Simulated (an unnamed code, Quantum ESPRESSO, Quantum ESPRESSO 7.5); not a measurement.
# Sr(100), 5 layers against a metal electrode

How does the Fermi level of Sr(100), 5 layers move as charge is added against a counter-electrode?

Method: plane-wave DFT, LDA, GBRV ultrasoft pseudopotentials (geometry by the unnamed code with PAW datasets; geometry under PBE), in Quantum ESPRESSO 7.5.

**What experiment says.**

For Sr (polycrystalline sample, no single face), “Anisotropic work function of elemental crystals” (2019, arxiv:1902.07811) quotes earlier work: work function, loosely compared (polycrystalline sample, no single face) 2.59 eV.

### 1. The starting structure

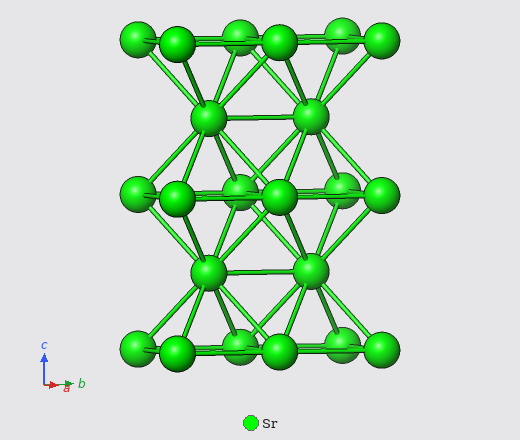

The cell as given, from the side, with the c axis up (strontium green). 1×2×1 cells are drawn. Some periodic images of atoms are drawn too.

The cell holds 5 atoms: 5 Sr. Cell: a = 4.299 Å, b = 4.299 Å, c = 27.160 Å, α = 90.0°, β = 90.0°, γ = 90.0°. It derives from Sr. Vacuum lies along c.

### 2. Relaxation with the unnamed code

A relaxation in the unnamed code fixes the structure of this slab for the runs on it.

input.yaml

```yaml
crystal:
  lattice:
    - [4.2992092296, 0.0, 0.0]
    - [0.0, 4.2992092296, 0.0]
    - [0.0, 0.0, 27.16]
  atoms:
    - { symbol: Sr, position: [0.0, 0.0, 0.2761413844] }
    - { symbol: Sr, position: [0.5, 0.5, 0.3880706922] }
    - { symbol: Sr, position: [0.0, 0.0, 0.5] }
    - { symbol: Sr, position: [0.5, 0.5, 0.6119293078] }
    - { symbol: Sr, position: [0.0, 0.0, 0.7238586156] }
kpoints:
  mp_grid: { grid: [6, 6, 1] }
hamiltonian:
  xc: pbe
scf:
  occupations: { method: fermi_dirac, width: 0.1 }
  convergence: { dr2_threshold: 1.0e-08 }
efield:
  axis: 3
  dipole_correction: true
  ramp_position: 0.97
  ramp_width: 0.04
relax:
  f_tol: 0.01
  constraints: [{ sites: [0, 1, 2] }]
output:
  write_potential: true
  write_density: true
  volumetric_format: npy
```

Launch:

```bash
> dft run input.yaml --threads 4 --pin off --max-ram 8192MiB --backend cpu --events-out ev --progress --plain --runs-dir out
```

Numbers of over 12 decimals in the logs are rounded to 6 here.

The log of the run:

```text
Engine: dft, aarch64-unknown-linux-gnu
Pseudopotentials: kind: paw
Pseudopotential: Sr, paw, valence charge 10, recommended cutoff 420 eV (normal), Sr.paw
Functional definition: PBE
  parameter kappa = 0.804
  parameter beta = 0.066725
  exchange = pbe_x(kappa = kappa, mu = beta*pi^2/3)
  correlation = pbe_c(beta = beta)
Crystal: 5 atoms, lattice volume = 502.004 Å³
Basis set: ecut = 420 eV, 9779 PW (Γ), exchange–correlation on 60×60×384 points (8 copies of the dense FFT grid, shifted against one another)
Bands: 30, of which v1, the nominal top of the filled ones, is band 25 counted from 1 (24 counted from 0)
Symmetry: 8 space group operations
k-points: 10 of 36
Non-local potential: Sr, projectors of the file, l = 0: 3, l = 1: 2, l = 2: 2
PAW form: soft (Blöchl's): semilocal exchange-correlation on the pseudo side does not see the compensation charge
PAW one-centre angular grid: Sr, 110 points (default); XC on 64 Gauss nodes
Initial density: superposition of atomic densities (neutral atoms: chi_scale 0, normalization atom), corrected by the library's trained network
Initial wavefunctions: pseudopotential atomic-orbital guess
Functional: x = pbe(κ = 0.804, μ = 0.219515), c = pbe(β = 0.066725)
SCF iter   1: F=—  HF=-17720.491329 eV  |F-HF|=—  |Δ(HF+E_count)|=         —  Δρ=3.16e-3  dr2=2.97e0  ethr=1.77e-3  p=-0.000 e·Å  D=-7.37e-6 V/Å  ΔV_dip=0.00 eV  dr2_dipole=3.37e-7  V_vac-E_F(+/−)=2.28/2.28 eV  ⟨swp⟩=13.9  Hψ=4341  notcnv=0
efield: sawtooth ramp at fractional position 0.9700 (set: `efield.ramp_position`, or a place that a band, a saddle search or an elastic batch's reference lends), width 0.0400; the density the first Hamiltonian is built on has a dipole p = -0.000 e·Å; the dipole correction subtracts the counter field D = -7.37e-6 V/Å, which shifts the + side's vacuum level by +0.00 eV against the − side's; the planar-averaged density in the ramp window peaks in size at 8.1e-6 e/Å³
automatic band count: the SCF goes on with 35 bands, as 30 were too few: the levels above may hold too much charge
preconditioner: auto → LDOS  [metal: Δε(μ)=0.013 eV  Ē_g=2.182 eV  σ=0.100 eV  W_gap=0.03  n_scr=52 (ndim 8)  ℏωp=5.2 eV  f_vac=0.372  D(μ)=8.02/eV (n_scr^D=42)  β→1.0]
SCF iter   2: F=—  HF=-17720.392915 eV  |F-HF|=—  |Δ(HF+E_count)|=   9.84e-2  Δρ=9.81e-4  dr2=3.34e-2  ethr=1.77e-3  p=0.000 e·Å  D=9.88e-6 V/Å  ΔV_dip=-0.00 eV  dr2_dipole=8.31e-8  V_vac-E_F(+/−)=2.53/2.54 eV  ⟨swp⟩=2.5  Hψ=451  notcnv=0
SCF iter   3: F=—  HF=-17720.393292 eV  |F-HF|=—  |Δ(HF+E_count)|=   3.77e-4  Δρ=6.53e-4  dr2=1.31e-2  ethr=6.69e-5  p=0.000 e·Å  D=2.08e-5 V/Å  ΔV_dip=-0.00 eV  dr2_dipole=3.77e-9  V_vac-E_F(+/−)=2.54/2.54 eV  ⟨swp⟩=2.6  Hψ=619  notcnv=0
SCF iter   4: F=—  HF=-17720.392680 eV  |F-HF|=—  |Δ(HF+E_count)|=   6.12e-4  Δρ=1.62e-4  dr2=3.16e-4  ethr=2.62e-5  p=0.000 e·Å  D=2.51e-5 V/Å  ΔV_dip=-0.00 eV  dr2_dipole=3.73e-9  V_vac-E_F(+/−)=2.55/2.55 eV  ⟨swp⟩=2.0  Hψ=507  notcnv=0
SCF iter   5: F=—  HF=-17720.392689 eV  |F-HF|=—  |Δ(HF+E_count)|=   8.63e-6  Δρ=3.20e-5  dr2=1.23e-5  ethr=6.31e-7  p=0.000 e·Å  D=2.75e-5 V/Å  ΔV_dip=-0.00 eV  dr2_dipole=6.39e-10  V_vac-E_F(+/−)=2.55/2.55 eV  ⟨swp⟩=2.0  Hψ=566  notcnv=0
SCF iter   6: F=—  HF=-17720.392625 eV  |F-HF|=—  |Δ(HF+E_count)|=   6.37e-5  Δρ=5.50e-6  dr2=1.18e-6  ethr=2.47e-8  p=0.000 e·Å  D=2.72e-5 V/Å  ΔV_dip=-0.00 eV  dr2_dipole=1.84e-12  V_vac-E_F(+/−)=2.55/2.55 eV  ⟨swp⟩=2.7  Hψ=496  notcnv=0
SCF iter   7: F=—  HF=-17720.392704 eV  |F-HF|=—  |Δ(HF+E_count)|=   7.86e-5  Δρ=2.33e-6  dr2=4.66e-8  ethr=2.36e-9  p=0.000 e·Å  D=2.69e-5 V/Å  ΔV_dip=-0.00 eV  dr2_dipole=2.67e-12  V_vac-E_F(+/−)=2.55/2.55 eV  ⟨swp⟩=2.4  Hψ=466  notcnv=0
SCF iter   8: F=—  HF=-17720.392704 eV  |F-HF|=—  |Δ(HF+E_count)|=   2.49e-8  Δρ=8.73e-7  dr2=1.24e-8  ethr=2.00e-11  p=0.000 e·Å  D=2.70e-5 V/Å  ΔV_dip=-0.00 eV  dr2_dipole=2.75e-13  V_vac-E_F(+/−)=2.55/2.55 eV  ⟨swp⟩=10.6  Hψ=2604  notcnv=0
SCF iter   9: F=-17720.392704 eV  HF=-17720.392704 eV  |F-HF|=6.11e-10  |Δ(HF+E_count)|=   1.97e-9  Δρ=2.42e-7  dr2=1.20e-9  ethr=2.00e-11  p=0.000 e·Å  D=2.69e-5 V/Å  ΔV_dip=-0.00 eV  dr2_dipole=3.42e-14  V_vac-E_F(+/−)=2.55/2.55 eV  ⟨swp⟩=9.4  Hψ=2221  notcnv=0
WARN: efield: at this solve's end the planar-averaged density reaches 1.29e-5 e/Å³ inside the ramp window [0.9332, 0.0468] (bound 1e-5 e/Å³); the window's nearer edge stands 5.69 Å from this solve's nearest atom along the axis. Its work functions, free energy, forces, stress, dipole, levels and responses can be off, and this figure does not tell by how much. A short vacuum, a low `basis.ecutwfc` or `basis.ecutrho_ratio` and negative occupations (`scf.occupations.method`) can put density there. See the manual's quickstart, § The vacuum guard
SCF 1 converged in 9 iterations: F = -17720.392704 eV  dr2 = 1.20e-9
  greatest PAW one-centre occupation: 0.988 electrons in one spin orbital (limit 2), on the Sr atom at site 0 (counted from 0), in its partial waves of l = 0
relax step   1: F+E_penalty+E_count = -17720.39270368 eV  Δ(F+E_penalty+E_count) = +0.000e0 eV  max|allowed force component| = 7.675e-2 eV/Å  Δτ_max = 0.0000 Å  (9 SCF iters, accepted)
Bands: 35, of which v1, the nominal top of the filled ones, is band 25 counted from 1 (24 counted from 0)
Initial density: handed on by an earlier stage of this run
Initial wavefunctions: those handed on with the density
iter 1 solved again at ethr=2.10e-5 eV; its pass at ethr=3.10e-3 eV (dr2=1.05e-2 eV) is discarded
SCF iter   1: F=—  HF=-17720.395832 eV  |F-HF|=—  |Δ(HF+E_count)|=         —  Δρ=3.65e-4  dr2=1.05e-2  ethr=2.10e-5  p=0.000 e·Å  D=2.69e-5 V/Å  ΔV_dip=-0.00 eV  dr2_dipole=8.76e-6  V_vac-E_F(+/−)=2.55/2.55 eV  ⟨swp⟩=2.9  Hψ=1173  notcnv=0
efield: sawtooth ramp at fractional position 0.9700 (set: `efield.ramp_position`, or a place that a band, a saddle search or an elastic batch's reference lends), width 0.0400; the density the first Hamiltonian is built on has a dipole p = 0.000 e·Å; the dipole correction subtracts the counter field D = 2.69e-5 V/Å, which shifts the + side's vacuum level by -0.00 eV against the − side's; the planar-averaged density in the ramp window peaks in size at 1.3e-5 e/Å³
preconditioner: auto → LDOS  [metal: Δε(μ)=0.053 eV  Ē_g=2.206 eV  σ=0.100 eV  W_gap=0.13  n_scr=52 (ndim 8)  ℏωp=5.2 eV  f_vac=0.376  D(μ)=7.66/eV (n_scr^D=42)  β→1.0]
[...]
SCF iter   6: F=—  HF=-17720.395306 eV  |F-HF|=—  |Δ(HF+E_count)|=   5.66e-8  Δρ=3.27e-6  dr2=7.59e-8  ethr=2.63e-9  p=0.001 e·Å  D=2.24e-4 V/Å  ΔV_dip=-0.01 eV  dr2_dipole=9.96e-9  V_vac-E_F(+/−)=2.54/2.55 eV  ⟨swp⟩=2.0  Hψ=409  notcnv=0
SCF iter   7: F=-17720.395306 eV  HF=-17720.395306 eV  |F-HF|=5.10e-9  |Δ(HF+E_count)|=   7.16e-9  Δρ=4.91e-7  dr2=4.17e-9  ethr=2.00e-11  p=0.001 e·Å  D=2.14e-4 V/Å  ΔV_dip=-0.01 eV  dr2_dipole=3.08e-9  V_vac-E_F(+/−)=2.54/2.55 eV  ⟨swp⟩=10.8  Hψ=2569  notcnv=0
WARN: efield: at this solve's end the planar-averaged density reaches 1.17e-5 e/Å³ inside the ramp window [0.9332, 0.0468] (bound 1e-5 e/Å³); the window's nearer edge stands 5.74 Å from this solve's nearest atom along the axis. Its work functions, free energy, forces, stress, dipole, levels and responses can be off, and this figure does not tell by how much. A short vacuum, a low `basis.ecutwfc` or `basis.ecutrho_ratio` and negative occupations (`scf.occupations.method`) can put density there. See the manual's quickstart, § The vacuum guard
SCF 2 converged in 7 iterations: F = -17720.395306 eV  dr2 = 4.17e-9
  greatest PAW one-centre occupation: 0.988 electrons in one spin orbital (limit 2), on the Sr atom at site 4 (counted from 0), in its partial waves of l = 0
relax step   2: F+E_penalty+E_count = -17720.39530575 eV  Δ(F+E_penalty+E_count) = -2.602e-3 eV  max|allowed force component| = 5.147e-2 eV/Å  Δτ_max = 0.0500 Å  (7 SCF iters, accepted)
SCF iter   1: F=—  HF=-17720.396571 eV  |F-HF|=—  |Δ(HF+E_count)|=         —  Δρ=8.07e-4  dr2=6.76e-2  ethr=1.10e-3  p=0.001 e·Å  D=2.14e-4 V/Å  ΔV_dip=-0.01 eV  dr2_dipole=2.20e-2  V_vac-E_F(+/−)=2.55/2.56 eV  ⟨swp⟩=5.9  Hψ=978  notcnv=0
efield: sawtooth ramp at fractional position 0.9700 (set: `efield.ramp_position`, or a place that a band, a saddle search or an elastic batch's reference lends), width 0.0400; the density the first Hamiltonian is built on has a dipole p = 0.001 e·Å; the dipole correction subtracts the counter field D = 2.14e-4 V/Å, which shifts the + side's vacuum level by -0.01 eV against the − side's; the planar-averaged density in the ramp window peaks in size at 1.2e-5 e/Å³
preconditioner: auto → LDOS  [metal: Δε(μ)=0.026 eV  Ē_g=2.176 eV  σ=0.100 eV  W_gap=0.07  n_scr=52 (ndim 8)  ℏωp=5.2 eV  f_vac=0.380  D(μ)=7.57/eV (n_scr^D=42)  β→1.0]
SCF iter   2: F=—  HF=-17720.397786 eV  |F-HF|=—  |Δ(HF+E_count)|=   1.21e-3  Δρ=3.45e-4  dr2=3.75e-2  ethr=1.35e-4  p=0.009 e·Å  D=3.08e-3 V/Å  ΔV_dip=-0.08 eV  dr2_dipole=3.10e-2  V_vac-E_F(+/−)=2.47/2.56 eV  ⟨swp⟩=1.8  Hψ=440  notcnv=0
SCF iter   3: F=—  HF=-17720.397396 eV  |F-HF|=—  |Δ(HF+E_count)|=   3.90e-4  Δρ=1.46e-4  dr2=4.64e-3  ethr=7.50e-5  p=0.004 e·Å  D=1.60e-3 V/Å  ΔV_dip=-0.04 eV  dr2_dipole=3.37e-3  V_vac-E_F(+/−)=2.51/2.55 eV  ⟨swp⟩=1.1  Hψ=351  notcnv=0
SCF iter   4: F=—  HF=-17720.397432 eV  |F-HF|=—  |Δ(HF+E_count)|=   3.65e-5  Δρ=7.56e-5  dr2=7.29e-4  ethr=9.28e-6  p=0.002 e·Å  D=6.94e-4 V/Å  ΔV_dip=-0.02 eV  dr2_dipole=4.46e-4  V_vac-E_F(+/−)=2.53/2.55 eV  ⟨swp⟩=1.2  Hψ=352  notcnv=0
SCF iter   5: F=—  HF=-17720.397429 eV  |F-HF|=—  |Δ(HF+E_count)|=   2.88e-6  Δρ=2.42e-5  dr2=1.28e-4  ethr=1.46e-6  p=0.002 e·Å  D=6.58e-4 V/Å  ΔV_dip=-0.02 eV  dr2_dipole=8.87e-5  V_vac-E_F(+/−)=2.53/2.55 eV  ⟨swp⟩=1.6  Hψ=358  notcnv=0
SCF iter   6: F=—  HF=-17720.397427 eV  |F-HF|=—  |Δ(HF+E_count)|=   2.39e-6  Δρ=6.44e-6  dr2=1.23e-6  ethr=2.56e-7  p=0.002 e·Å  D=6.06e-4 V/Å  ΔV_dip=-0.02 eV  dr2_dipole=7.17e-7  V_vac-E_F(+/−)=2.53/2.55 eV  ⟨swp⟩=1.2  Hψ=352  notcnv=0
SCF iter   7: F=—  HF=-17720.397454 eV  |F-HF|=—  |Δ(HF+E_count)|=   2.73e-5  Δρ=2.38e-6  dr2=1.06e-7  ethr=2.46e-9  p=0.002 e·Å  D=5.79e-4 V/Å  ΔV_dip=-0.02 eV  dr2_dipole=1.36e-8  V_vac-E_F(+/−)=2.53/2.55 eV  ⟨swp⟩=3.0  Hψ=668  notcnv=0
SCF iter   8: F=—  HF=-17720.397454 eV  |F-HF|=—  |Δ(HF+E_count)|=   1.35e-8  Δρ=8.26e-7  dr2=5.10e-8  ethr=2.11e-10  p=0.002 e·Å  D=5.79e-4 V/Å  ΔV_dip=-0.02 eV  dr2_dipole=2.68e-8  V_vac-E_F(+/−)=2.53/2.55 eV  ⟨swp⟩=2.0  Hψ=499  notcnv=0
SCF iter   9: F=-17720.397454 eV  HF=-17720.397454 eV  |F-HF|=1.93e-9  |Δ(HF+E_count)|=   1.79e-9  Δρ=3.08e-7  dr2=1.66e-9  ethr=2.00e-11  p=0.002 e·Å  D=5.79e-4 V/Å  ΔV_dip=-0.02 eV  dr2_dipole=3.27e-10  V_vac-E_F(+/−)=2.53/2.55 eV  ⟨swp⟩=8.7  Hψ=2444  notcnv=0
SCF 3 converged in 9 iterations: F = -17720.397454 eV  dr2 = 1.66e-9
relax step   3: F+E_penalty+E_count = -17720.39745406 eV  Δ(F+E_penalty+E_count) = -2.148e-3 eV  max|allowed force component| = 2.459e-3 eV/Å  Δτ_max = 0.1121 Å  (9 SCF iters, accepted)
NSCF: frozen V_eff on 10 k-points
the search or the solves at the SCF's close seem to have found levels that the self-consistency loop had missed (the run counts 2). By its estimate they hold 1.65e-9 electrons. The energies and the density leave them out; if the run goes on with those levels, later outputs use occupations computed again with them
WARN: The output density's exchange-correlation potential varies sharply where the density is thin. Do not read a vacuum level from v_tot or v_xc, or from such a field of the output density. On a cell that repeats whose density bears no net charge and no dipole along the vacuum's axis use v_es (v_loc + v_h of the components); under efield.dipole_correction with no amplitude use v_es + v_field, which holds any externa [...]
SCF converged after 9 iterations
Free energy (F): -17720.397454 eV
Harris-Foulkes:  -17720.397454 eV  (|F-HF|=1.93e-9)
Internal energy: -17720.154635 eV  (E = F + TS)
E sigma→0 (E₀):  -17720.276045 eV
Entropy (-TS):   -0.242819 eV (-48.564 meV/atom)
Fermi energy:    1.724001 eV
Dipole field:    D = 0.000594 V/Å  (p = 0.001648 e·Å, saw-weighted, corrected)
Work function:   Φ+ = 2.5330 eV   Φ− = 2.5493 eV
Levels:          The Fermi level and band energies are counted from a zero that moves with the ramp; work functions are not
--- Per-component energies (eV) ---
  E_band       = -855.804769
  E_kinetic    = 1204.681820
  E_local      = -15354.855662  (includes V_loc(G=0)·N_el)
  E_nonlocal   = 1014.424773
  E_hartree    = 6638.791429
  E_xc         = -854.513668
  E_vxc        = -794.057902  (∫ρ·V_xc dr)
  E_paw        = -13473.581455  (= ΣΔE_a)
  E_vpaw       = -203.574313  (= ΣTr[D̂ρ^β])
  E_aug_tail   = -0.000006  (compensation charges beyond the density's cutoff)
  E_efield     = 0.000000  (sawtooth field / dipole correction)
  E_vefield    = -0.006776  (∫n·V_field dr)
  E_ewald      = 3104.898133
  E_smearing   = -0.242819  (= −TS)
  E_closure    = 0.000000  (closes the sum)
  Σ components = -17720.397454   (vs F -17720.397454, Δ=0.00e0)
--- Forces (eV/Å), atoms counted from 1 ---
  atom   1  Sr     0.00000000     0.00000000     0.07655562
  atom   2  Sr     0.00000000     0.00000000    -0.04572833
  atom   3  Sr     0.00000000     0.00000000    -0.03204637
  atom   4  Sr     0.00000000     0.00000000    -0.00124129
  atom   5  Sr    -0.00000000     0.00000000     0.00245893
  max |Σ_I F_I| component: 1.45e-6 eV/Å
--- Band table (eV; the first three rows and the last of 10) ---
  k-point 0: bands = [... 21 lower, -1.3467, -0.6884, 0.1290, 0.8354, 2.1333, 2.1829, 2.2070, 2.3201, ... 6 higher]
  k-point 1: bands = [... 21 lower, -1.0757, -0.4353, 0.3679, 1.0769, 2.1065, 2.2648, 2.3018, 2.3276, ... 6 higher]
  k-point 2: bands = [... 21 lower, -0.3445, 0.2059, 0.8989, 1.4909, 1.7424, 1.8764, 2.2076, 2.3807, ... 6 higher]
  k-point 9: bands = [... 21 lower, 1.2369, 1.5281, 1.5676, 1.7917, 2.1177, 2.1177, 2.1854, 2.1854, ... 6 higher]
--- Relaxed structure (3 steps of the walk, 3 accepted, 0 SCFs on fresh bases) ---
  F+E_penalty+E_count = -17720.39745406 eV   max|allowed force component| = 2.459e-3 eV/Å
  atoms:
    - { symbol: Sr, position: [0.0, 0.0, 0.2761413844] }
    - { symbol: Sr, position: [0.5, 0.5, 0.3880706922] }
    - { symbol: Sr, position: [0.0, 0.0, 0.5] }
    - { symbol: Sr, position: [0.5, 0.5, 0.609897] }
    - { symbol: Sr, position: [0, 0.0, 0.717892] }
```

Wall time 11 s (4 threads of Arm Neoverse V2, shared host); peak memory 0.74 GiB; 41 s of CPU time.

Step by step:

```tsv
step	energy less that of the first step (eV)	largest force component (eV/Å)
1	0.0000	0.0768
2	-0.0026	0.0515
3	-0.0048	0.0025
```

Forces are held to the 8 operations that the run works with; a distortion that breaks them can't arise in this run.

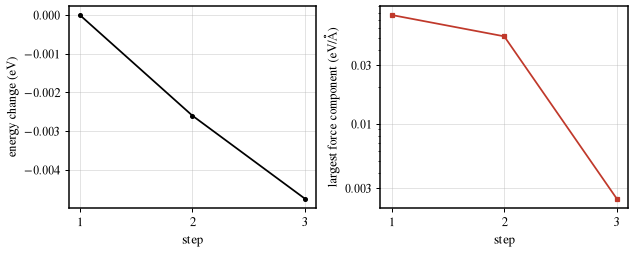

Energy and largest force along the relaxation.

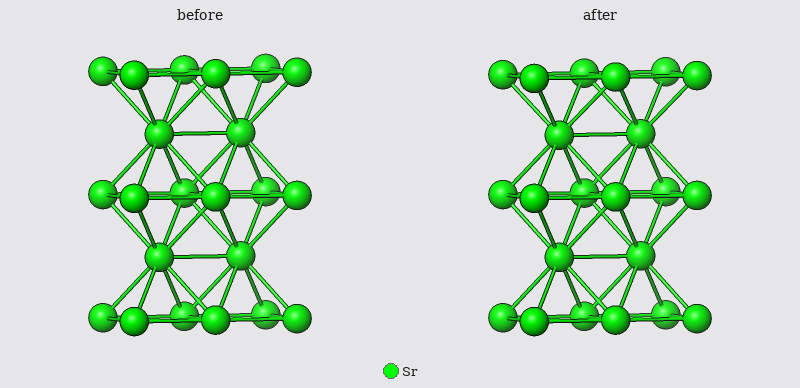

The structure before and after the relaxation, drawn at the same scale.

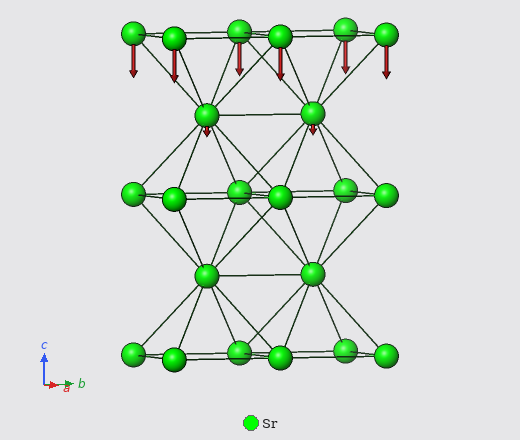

Displacements in the relaxation, exaggerated; the longest in the cell stands for 0.16 Å. 1×2×1 cells are drawn. Some periodic images of atoms are drawn too.

The atoms that moved most (Å):

```tsv
atom	dx	dy	dz	length
Sr5	0.000	0.000	-0.162	0.162
Sr4	0.000	0.000	-0.055	0.055
```

 Held were the atoms numbered 1, 2 and 3; the forces quoted are those on the free ones.

Numbers from this step:

| Item | Value |
| --- | --- |
| free energy | -17720.3975 eV |
| energy at zero smearing | -17720.2760 eV |
| smearing term TS | 0.2428 eV |
| Fermi energy | 1.724 eV |
| symmetry operations | 8 |
| work function of the upper face | 2.533 eV |
| work function of the lower face | 2.549 eV |
| dipole along the normal | 0.001648 e·Å |

(Part 1 of 6 ends here.)

[Logs are printed without paths, hosts, clocks, repeated set-up lines and the standing remarks that a program may print on its own settings, such as how far it seeks lower states.]

[Hosts, paths, dates, database ids (printed as entryN), source tags and the programs' standing remarks are cut or masked in the printed files.]

[Maps of the electrostatic potential energy from the unnamed code leave out the sawtooth potential of an applied field or a dipole correction, so their vacuum need not be flat; planar profiles and work functions include it.]
